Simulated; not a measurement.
# Relaxation around C on the N site in Si₃N₄

C on the N site in Si₃N₄, a crystal with space group P6₃/m: charge state +1, in a supercell of 126 atoms. The atoms were relaxed with PBEsol.

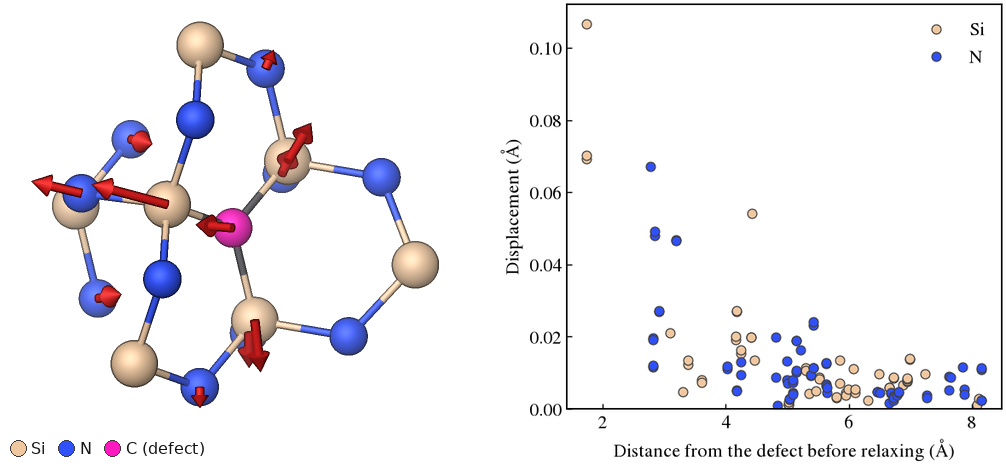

Left: the surroundings of the defect before relaxing, with arrows 14 times as long as the displacements. Right: how far each other atom moves.

The nearest neighbours of the C atom are three Si. Their distance from it grows from 1.74 to 1.82 Å on average. The largest displacement of another atom is 0.11 Å; beyond 4.4 Å, half the shortest distance between a defect and its periodic image, no atom moves by more than 0.06 Å.

Run time: 1.9 min on 8 threads of Arm Neoverse V2, shared host (relaxation of atoms, PBEsol, Si54CN71, 126 atoms, charge +1, k-mesh 1×1×1, cutoff 420 eV).
